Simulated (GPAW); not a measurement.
# Bands of GaN along high-symmetry lines with and without spin–orbit coupling

GaN, cubic, space group F4̄3m (No. 216); a = 4.507 Å. Bands by PBE in GPAW; spin–orbit coupling was added to the finished states, not iterated to self-consistency. Each panel has its zero at its own valence-band top.

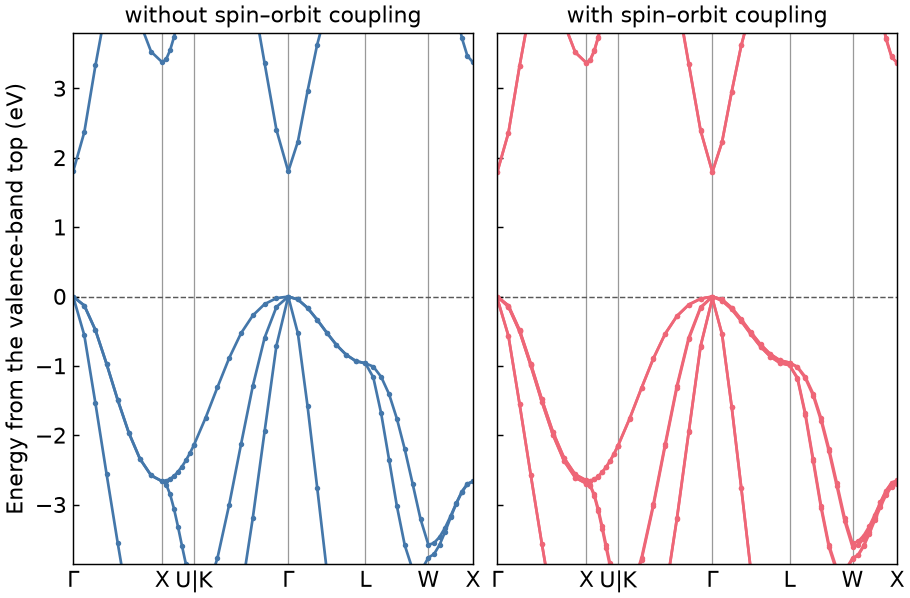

With spin–orbit coupling the gap on this path goes from 1.80 to 1.80 eV. The valence-band top, at Γ, is threefold degenerate without the coupling and splits by 0.03 eV with it.

Values given without a source come from calculations.

Measured cost of this study's runs, whether or not they are used above (GPAW, PBE, GaN, 2 atoms, cutoff 600 eV), all on 4 MPI ranks of Intel Xeon Platinum 8488C (Sapphire Rapids), shared host:

| run | k-mesh | wall time |
| --- | --- | --- |
| SCF | 10×10×10 | 5.1 s |
| bands | – | 4.6 s |

Each time is that of one step. Some steps read the files of earlier runs, which need not all be listed here.
